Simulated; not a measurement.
# Cu on the Ca site in CaF₂: how the atoms around it move

Cu on the Ca site in CaF₂, a crystal with space group Fm3̄m: neutral, in a supercell of 81 atoms whose total spin moment was set to 1 μB. The atoms were relaxed with PBEsol.

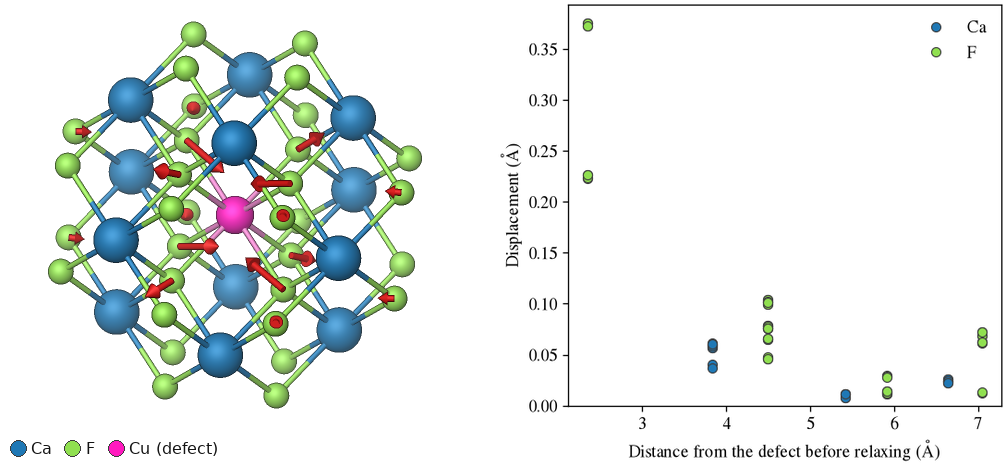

Left: the surroundings of the defect before relaxing, with arrows 4 times as long as the displacements. Right: how far each other atom moves.

The nearest neighbours of the Cu atom are eight F. Some of them move toward it and others away: F from 2.35 Å to 2.00–2.56 Å. The largest displacement of another atom is 0.38 Å; beyond 5.7 Å, half the shortest distance between a defect and its periodic image, no atom moves by more than 0.08 Å.

Measured cost: 8.2 min on 4 threads of Arm Neoverse V2, shared host (relaxation of atoms, PBEsol, spin-polarised, Ca26CuF54, 81 atoms, k-mesh 1×1×1, cutoff 420 eV).
